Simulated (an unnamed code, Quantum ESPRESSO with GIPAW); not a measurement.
## 29Si and 17O NMR of SiO2, calculated

Aim: the magnetic shielding tensor of every site in SiO2 and the field gradients at its nuclei.

Program: Quantum ESPRESSO with GIPAW 8.0dev (patched build). Level of theory: DFT, PBEsol, plane-wave PAW (pslibrary 1.0.0 recipes), scalar-relativistic, GIPAW; a patched development version of the program. Results are calculated unless marked as measured.

**1. Starting point**

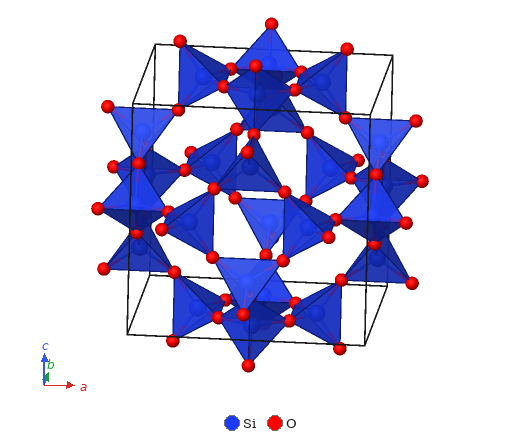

Start, viewed slightly off an axis; silicon blue, oxygen red. This picture shows the conventional cell, with its axes. Some periodic images of atoms are drawn too.

The cell is a computed entry of the Materials Project; it need not be the form that is stable at ambient conditions.

This structure had its atoms relaxed beforehand (DFT, PBEsol, plane-wave PAW (pslibrary 1.0.0 recipes), Quantum ESPRESSO with GIPAW), starting from the database entry, since shieldings follow bond lengths closely.

**2. Self-consistent run**

GIPAW is a response on top of the ground state, so the wavefunctions come first. Their errors pass straight into the induced current, hence the tight threshold. No empty states are asked for: the response is solved without them. The mesh has a spacing of 0.50 Å⁻¹ at most. The PAW files were made with ld1.x from the pslibrary 1.0.0 recipes, with GIPAW reconstruction switched on.

Input file scf.in:

```
&control
  calculation = 'scf'
  prefix = 'x'
  outdir = './tmp/'
  pseudo_dir = './'
/
&system
  ibrav = 0
  nat = 18
  ntyp = 2
  ecutwfc = 55
  ecutrho = 330
  nbnd = 48
/
&electrons
  conv_thr = 1.0d-10
  mixing_beta = 0.7
  electron_maxstep = 100
/
ATOMIC_SPECIES
  Si 28.085 Si.pbesol-n-kjpaw_psl.1.0.0-gipaw.UPF
  O 15.999 O.pbesol-n-kjpaw_psl.1.0.0-gipaw.UPF
CELL_PARAMETERS angstrom
  -4.46961934 4.46961934 4.46961934
  4.46961934 -4.46961934 4.46961934
  4.46961934 4.46961934 -4.46961934
ATOMIC_POSITIONS crystal
  Si 0.75000000 0.50000000 0.25000000
  Si 0.25000000 0.50000000 0.75000000
  Si 0.75000000 0.25000000 0.50000000
  Si 0.25000000 0.75000000 0.50000000
  Si 0.50000000 0.75000000 0.25000000
  Si 0.50000000 0.25000000 0.75000000
  O 0.64851264 -0.00000000 0.35148736
  O 0.35148736 0.35148736 0.70297472
  O 0.29702528 0.64851264 0.64851264
  O -0.00000000 0.64851264 0.35148736
  O 0.64851264 0.35148736 0.00000000
  O 0.70297472 0.35148736 0.35148736
  O -0.00000000 0.35148736 0.64851264
  O 0.64851264 0.29702528 0.64851264
  O 0.35148736 0.70297472 0.35148736
  O 0.35148736 0.64851264 -0.00000000
  O 0.64851264 0.64851264 0.29702528
  O 0.35148736 -0.00000000 0.64851264
K_POINTS automatic
  2 2 2 0 0 0
```

Launch:

```sh
$ mpirun -np 4 pw.x -nk 2 -in scf.in > scf.out
```

What it wrote:

```text
using ibrav=0 with symmetry is DISCOURAGED, use correct ibrav instead

     bravais-lattice index     =            0
     lattice parameter (alat)  =      14.6295  a.u.
     unit-cell volume          =    2410.2839 (a.u.)^3
     number of atoms/cell      =           18
     number of atomic types    =            2
     number of electrons       =        96.00
     number of Kohn-Sham states=           48
     kinetic-energy cutoff     =      55.0000  Ry
     charge density cutoff     =     330.0000  Ry
     scf convergence threshold =      1.0E-10
     mixing beta               =       0.7000
     number of iterations used =            8  plain     mixing
     Exchange-correlation= SLA-PW-PSX-PSC
                           (   1   4  10   8   0   0   0)
[...]
Si                4.00    28.08500     Si( 1.00)
     O                 6.00    15.99900     O ( 1.00)

     48 Sym. Ops., with inversion, found
[...]
number of k points=     3
[...]
Dense  grid:   243857 G-vectors     FFT dimensions: (  90,  90,  90)

     Smooth grid:   132947 G-vectors     FFT dimensions: (  72,  72,  72)

     Check: negative core charge=   -0.000003

     Initial potential from superposition of free atoms

     starting charge      95.9967, renormalised to      96.0000

     negative rho (up, down):  3.334E-07 0.000E+00
     Starting wfcs are   72 randomized atomic wfcs

     Self-consistent Calculation

     iteration #  1     ecut=    55.00 Ry     beta= 0.70
     Davidson diagonalization with overlap
     ethr =  1.00E-02,  avg # of iterations =  2.0

     negative rho (up, down):  2.571E-06 0.000E+00

     total energy              =    -765.65674980 Ry
     estimated scf accuracy    <       5.72925018 Ry

     iteration #  2     ecut=    55.00 Ry     beta= 0.70
     Davidson diagonalization with overlap
     ethr =  5.97E-03,  avg # of iterations =  7.0

     negative rho (up, down):  3.955E-06 0.000E+00

     total energy              =    -769.27806003 Ry
     estimated scf accuracy    <       2.44726197 Ry

     iteration #  3     ecut=    55.00 Ry     beta= 0.70
     Davidson diagonalization with overlap
     ethr =  2.55E-03,  avg # of iterations =  2.7

[...]
total energy              =    -769.14772107 Ry
     estimated scf accuracy    <       0.65963659 Ry

[...]
c_bands:  3 eigenvalues not converged
     c_bands:  1 eigenvalues not converged
     c_bands: 1 eigenvalues not converged on the other pools
[...]
total energy              =    -769.77536452 Ry
[...]
iteration # 54     ecut=    55.00 Ry     beta= 0.70
     Davidson diagonalization with overlap
     ethr =  4.63E-13,  avg # of iterations =  2.0

     negative rho (up, down):  9.851E-05 0.000E+00

     total energy              =    -769.77536452 Ry
     estimated scf accuracy    <          3.2E-10 Ry

     iteration # 55     ecut=    55.00 Ry     beta= 0.70
     Davidson diagonalization with overlap
     ethr =  3.37E-13,  avg # of iterations =  4.3

     negative rho (up, down):  9.851E-05 0.000E+00

     End of self-consistent calculation
     [one-electron energies left out]

!    total energy              =    -769.77536452 Ry
     total all-electron energy =     -5276.415829 Ry
     estimated scf accuracy    <          8.7E-11 Ry

     The total energy is the sum of the following terms:
     one-electron contribution =    -492.91760854 Ry
     hartree contribution      =     287.63654390 Ry
     xc contribution           =    -127.35075759 Ry
     ewald contribution        =    -119.79685027 Ry
     one-center paw contrib.   =    -317.34669202 Ry

     convergence has been achieved in  55 iterations
[...]
JOB DONE.
```

It took 3.5 min on 4 MPI ranks of Arm Neoverse V2, shared host; peak memory 1.3 GiB; 14 min of CPU time.

It converged in 55 cycles to an estimated accuracy of 9e-11 Ry, on 3 irreducible k-points.

**3. Magnetic response**

The job finds the current that a weak uniform field induces (applied as a long wave, q_gipaw) and the field that this current makes at each nucleus. On atoms with p or d valence electrons much of the paramagnetic part arises close to the nucleus, where the PAW partial waves rebuild the true states. pawproj makes the reconstruction use the PAW data sets' own projectors.

Input file nmr.in:

```
&inputgipaw
  job = 'nmr'
  prefix = 'x'
  tmp_dir = './tmp/'
  restart_mode = 'from_scratch'
  verbosity = 'low'
  q_gipaw = 0.01
  spline_ps = .true.
  conv_threshold = 1.0d-11
  use_nmr_macroscopic_shape = .false.
  pawproj(1) = .true.
  pawproj(2) = .true.
/
```

Launch:

```sh
$ mpirun -np 4 gipaw.x -in nmr.in > nmr.out
```

What it wrote:

```text
[banner, memory and clock lines left out]
[a note of our patched build left out]

     Parallelizing q-star over 1 images

     IMPORTANT: XC functional enforced from input :
     Exchange-correlation= PBESOL
                           (   1   4  10   8   0   0   0)
     Any further DFT definition will be discarded
     Please, verify this is what you really want

     Check: negative core charge=   -0.000003

     negative rho (up, down):  9.851E-05 0.000E+00
[...]
alpha_pv=     38.8927 eV

     spline_ps is .false., expect some extrapolation errors

     q-space interpolation up to    66.00 Rydberg

     GIPAW job: nmr
     NMR macroscopic correction: no
[...]
Computing the magnetic susceptibility     isolve=0    ethr=  0.1000E-10
     Starting from scratch
     k-point #    1 of     3      pool #  1    cpu time:       1.5
[...]
End of magnetic susceptibility calculation

     f-sum rule (1st term):
           -90.3867         -0.0000         -0.0000
            -0.0000        -90.3867         -0.0000
            -0.0000         -0.0000        -90.3867

     f-sum rule (2nd term):
            -2.0768          0.0000         -0.0000
             0.0000         -2.0768         -0.0000
            -0.0000         -0.0000         -2.0768

     f-sum rule (should be   -92.4383):
           -92.4636         -0.0000         -0.0000
            -0.0000        -92.4636         -0.0000
            -0.0000         -0.0000        -92.4636

[... susceptibilities left out ...]
     Contributions to the NMR chemical shifts: -------------------------------

     Macroscopic shape contribution in ppm:                    0.00
             0.0000          0.0000          0.0000
             0.0000          0.0000          0.0000
             0.0000          0.0000          0.0000

     Core contribution in ppm:

     Atom  1  Si  pos: (  0.000000  0.288675  0.577350)  core sigma:         836.91
     Atom  2  Si  pos: (  0.577350  0.288675  0.000000)  core sigma:         836.91
     Atom  3  Si  pos: (  0.000000  0.577350  0.288675)  core sigma:         836.91
     Atom  4  Si  pos: (  0.577350  0.000000  0.288675)  core sigma:         836.91
     Atom  5  Si  pos: (  0.288675  0.000000  0.577350)  core sigma:         836.91
     Atom  6  Si  pos: (  0.288675  0.577350  0.000000)  core sigma:         836.91
     Atom  7  O   pos: ( -0.171488  0.577350  0.171488)  core sigma:         270.50
     Atom  8  O   pos: (  0.405863  0.405863 -0.000000)  core sigma:         270.50
     Atom  9  O   pos: (  0.577350  0.171488  0.171488)  core sigma:         270.50
     Atom 10  O   pos: (  0.577350 -0.171488  0.171488)  core sigma:         270.50
     Atom 11  O   pos: ( -0.171488  0.171488  0.577350)  core sigma:         270.50
     Atom 12  O   pos: (  0.000000  0.405863  0.405863)  core sigma:         270.50
     Atom 13  O   pos: (  0.577350  0.171488 -0.171488)  core sigma:         270.50
     Atom 14  O   pos: (  0.171488  0.577350  0.171488)  core sigma:         270.50
     Atom 15  O   pos: (  0.405863  0.000000  0.405863)  core sigma:         270.50
     Atom 16  O   pos: (  0.171488 -0.171488  0.577350)  core sigma:         270.50
     Atom 17  O   pos: (  0.171488  0.171488  0.577350)  core sigma:         270.50
     Atom 18  O   pos: (  0.171488  0.577350 -0.171488)  core sigma:         270.50

     Bare contribution in ppm:

     Atom  1  Si  pos: (  0.000000  0.288675  0.577350)  bare sigma:         -23.89
[...]
Atom  2  Si  pos: (  0.577350  0.288675  0.000000)  bare sigma:         -23.89
[...]
Atom  3  Si  pos: (  0.000000  0.577350  0.288675)  bare sigma:         -23.89
[...]
Atom  4  Si  pos: (  0.577350  0.000000  0.288675)  bare sigma:         -23.89
[...]
Atom  5  Si  pos: (  0.288675  0.000000  0.577350)  bare sigma:         -23.89
[...]
Atom  6  Si  pos: (  0.288675  0.577350  0.000000)  bare sigma:         -23.89
[...]
Atom  7  O   pos: ( -0.171488  0.577350  0.171488)  bare sigma:          64.15
[...]
Atom  8  O   pos: (  0.405863  0.405863 -0.000000)  bare sigma:          64.15
[...]
Atom  9  O   pos: (  0.577350  0.171488  0.171488)  bare sigma:          64.15
[...]
Atom 10  O   pos: (  0.577350 -0.171488  0.171488)  bare sigma:          64.15
[...]
Atom 11  O   pos: ( -0.171488  0.171488  0.577350)  bare sigma:          64.15
[...]
Atom 12  O   pos: (  0.000000  0.405863  0.405863)  bare sigma:          64.15
[...]
Atom 13  O   pos: (  0.577350  0.171488 -0.171488)  bare sigma:          64.15
[...]
Atom 14  O   pos: (  0.171488  0.577350  0.171488)  bare sigma:          64.15
[...]
Atom 15  O   pos: (  0.405863  0.000000  0.405863)  bare sigma:          64.15
[...]
Atom 16  O   pos: (  0.171488 -0.171488  0.577350)  bare sigma:          64.15
[...]
Atom 17  O   pos: (  0.171488  0.171488  0.577350)  bare sigma:          64.15
[...]
Atom  3  Si  pos: (  0.000000  0.577350  0.288675)  para_oo sigma:          -3.81
[...]
Atom  4  Si  pos: (  0.577350  0.000000  0.288675)  para_oo sigma:          -3.81
[...]
Atom  5  Si  pos: (  0.288675  0.000000  0.577350)  para_oo sigma:          -3.81
[...]
Atom  6  Si  pos: (  0.288675  0.577350  0.000000)  para_oo sigma:          -3.81
[...]
Atom  7  O   pos: ( -0.171488  0.577350  0.171488)  para_oo sigma:          -2.20
[...]
Atom  8  O   pos: (  0.405863  0.405863 -0.000000)  para_oo sigma:          -2.20
[...]
Atom  9  O   pos: (  0.577350  0.171488  0.171488)  para_oo sigma:          -2.20
[...]
Atom 10  O   pos: (  0.577350 -0.171488  0.171488)  para_oo sigma:          -2.20
[...]
Atom 11  O   pos: ( -0.171488  0.171488  0.577350)  para_oo sigma:          -2.20
[...]
Atom 12  O   pos: (  0.000000  0.405863  0.405863)  para_oo sigma:          -2.20
[...]
Atom 13  O   pos: (  0.577350  0.171488 -0.171488)  para_oo sigma:          -2.20
[...]
Atom 14  O   pos: (  0.171488  0.577350  0.171488)  para_oo sigma:          -2.20
[...]
Atom 15  O   pos: (  0.405863  0.000000  0.405863)  para_oo sigma:          -2.20
[...]
Atom 16  O   pos: (  0.171488 -0.171488  0.577350)  para_oo sigma:          -2.20
[...]
Atom 17  O   pos: (  0.171488  0.171488  0.577350)  para_oo sigma:          -2.20
[...]
Atom 18  O   pos: (  0.171488  0.577350 -0.171488)  para_oo sigma:          -2.20
[...]
Paramagnetic US L_R Q_R contribution in ppm:

     Atom  1  Si  pos: (  0.000000  0.288675  0.577350)  para_lq sigma:           2.66
[...]
Atom  2  Si  pos: (  0.577350  0.288675  0.000000)  para_lq sigma:           2.66
[...]
Atom  3  Si  pos: (  0.000000  0.577350  0.288675)  para_lq sigma:           2.66
[...]
Atom  4  Si  pos: (  0.577350  0.000000  0.288675)  para_lq sigma:           2.66
[...]
Atom  5  Si  pos: (  0.288675  0.000000  0.577350)  para_lq sigma:           2.66
[...]
Atom  6  Si  pos: (  0.288675  0.577350  0.000000)  para_lq sigma:           2.66
[...]
Atom  7  O   pos: ( -0.171488  0.577350  0.171488)  para_lq sigma:        -202.29
[...]
Atom  8  O   pos: (  0.405863  0.405863 -0.000000)  para_lq sigma:        -202.29
[...]
Atom  9  O   pos: (  0.577350  0.171488  0.171488)  para_lq sigma:        -202.29
[...]
Atom 10  O   pos: (  0.577350 -0.171488  0.171488)  para_lq sigma:        -202.29
[...]
Atom 11  O   pos: ( -0.171488  0.171488  0.577350)  para_lq sigma:        -202.29
[...]
Atom 12  O   pos: (  0.000000  0.405863  0.405863)  para_lq sigma:        -202.29
[...]
Atom 13  O   pos: (  0.577350  0.171488 -0.171488)  para_lq sigma:        -202.29
[...]
Atom 14  O   pos: (  0.171488  0.577350  0.171488)  para_lq sigma:        -202.29
[...]
Atom 15  O   pos: (  0.405863  0.000000  0.405863)  para_lq sigma:        -202.29
[...]
Atom 16  O   pos: (  0.171488 -0.171488  0.577350)  para_lq sigma:        -202.29
[...]
Atom 17  O   pos: (  0.171488  0.171488  0.577350)  para_lq sigma:        -202.29
[...]
Atom 18  O   pos: (  0.171488  0.577350 -0.171488)  para_lq sigma:        -202.29
[...]
Total NMR chemical shifts in ppm: ---------------------------------------
     (adopting the Simpson convention for anisotropy and asymmetry)-----------

     Atom  1  Si  pos: (  0.000000  0.288675  0.577350)  Total sigma:         444.59
           445.6467         -0.0000         -0.0000
            -0.0000        442.4900         -0.0000
            -0.0000         -0.0000        445.6467

     Si      1    anisotropy:     -3.16    eta:    0.0000
[...]
Atom  2  Si  pos: (  0.577350  0.288675  0.000000)  Total sigma:         444.59
[... its tensor is left out ...]
     Atom  3  Si  pos: (  0.000000  0.577350  0.288675)  Total sigma:         444.59
[... its tensor is left out ...]
     Atom  4  Si  pos: (  0.577350  0.000000  0.288675)  Total sigma:         444.59
[... its tensor is left out ...]
     Atom  5  Si  pos: (  0.288675  0.000000  0.577350)  Total sigma:         444.59
[... its tensor is left out ...]
     Atom  6  Si  pos: (  0.288675  0.577350  0.000000)  Total sigma:         444.59
[... its tensor is left out ...]
     Atom  7  O   pos: ( -0.171488  0.577350  0.171488)  Total sigma:         217.83
           234.2969          0.0000         44.3696
             0.0000        184.9077          0.0000
            44.3696         -0.0000        234.2969

     O       7    anisotropy:     91.25    eta:    0.0825
[...]
Atom  8  O   pos: (  0.405863  0.405863 -0.000000)  Total sigma:         217.83
[... its tensor is left out ...]
     Atom  9  O   pos: (  0.577350  0.171488  0.171488)  Total sigma:         217.83
[... its tensor is left out ...]
     Atom 10  O   pos: (  0.577350 -0.171488  0.171488)  Total sigma:         217.83
[... its tensor is left out ...]
     Atom 11  O   pos: ( -0.171488  0.171488  0.577350)  Total sigma:         217.83
[... its tensor is left out ...]
     Atom 12  O   pos: (  0.000000  0.405863  0.405863)  Total sigma:         217.83
[... its tensor is left out ...]
     Atom 13  O   pos: (  0.577350  0.171488 -0.171488)  Total sigma:         217.83
[... its tensor is left out ...]
     Atom 14  O   pos: (  0.171488  0.577350  0.171488)  Total sigma:         217.83
[... its tensor is left out ...]
     Atom 15  O   pos: (  0.405863  0.000000  0.405863)  Total sigma:         217.83
[... its tensor is left out ...]
     Atom 16  O   pos: (  0.171488 -0.171488  0.577350)  Total sigma:         217.83
[... its tensor is left out ...]
     Atom 17  O   pos: (  0.171488  0.171488  0.577350)  Total sigma:         217.83
[... its tensor is left out ...]
     Atom 18  O   pos: (  0.171488  0.577350 -0.171488)  Total sigma:         217.83
[... its tensor is left out ...]
```

It took 8.2 min on 4 MPI ranks; peak memory 1 GiB; 33 min of CPU time.

The f-sum rule is met to 0.025 of 92.4 (0.03 %). Converged shieldings require that this miss be small, but a small miss does not prove them.

From the symmetric part of each tensor, with principal values σ11 ≤ σ22 ≤ σ33: σ_iso is their mean, the span is σ33 − σ11 and the skew 3(σ_iso − σ22)/span. (gipaw.x prints an anisotropy in another convention.)

| site | atom no. | atoms in cell | σ_iso (ppm) | span (ppm) | skew |
| --- | --- | --- | --- | --- | --- |
| Si | 1 | 6 | 444.6 | 3.2 | -1.00 |
| O | 7 | 12 | 217.8 | 93.8 | 0.89 |

The macroscopic shape term is switched off. For a spherical sample the valence susceptibility of this run would add about 5 ppm to every site, a rough estimate, since the susceptibility converges slowly and lacks part of the PAW terms. Differences within the crystal don't depend on it, but shieldings of different compounds can't be compared to better than a few ppm without it.

An axis of order three or more runs through Si, so two principal values coincide and the skew is ±1. In this run the largest span is that of O (site symmetry mm2), with principal values 184.9, 189.9 and 278.7 ppm.

How the isotropic values are made up (ppm). The core part is that of the free atom's core; bare is the current of the smooth valence states; the last two are what the PAW spheres add to the diamagnetic and the paramagnetic current:

| site | core | bare | reconstruction, dia | reconstruction, para |
| --- | --- | --- | --- | --- |
| Si | 836.9 | -23.9 | 1.9 | -370.3 |
| O | 270.5 | 64.1 | 18.7 | -135.5 |

[end of part 1 of 2]

[Banner, clock, file and message-heading lines were taken out of the pw.x and gipaw.x logs.]

[Logs are printed without paths, hosts, clocks, repeated set-up lines and the standing remarks that a program may print on its own settings, such as how far it seeks lower states.]

[Hosts, paths, dates, database ids (printed as entryN), source tags and the programs' standing remarks are cut or masked in the printed files.]

[Where no reference line passes its bar on scatter, no shift is given, so a measured shift of this compound may stand uncompared.]
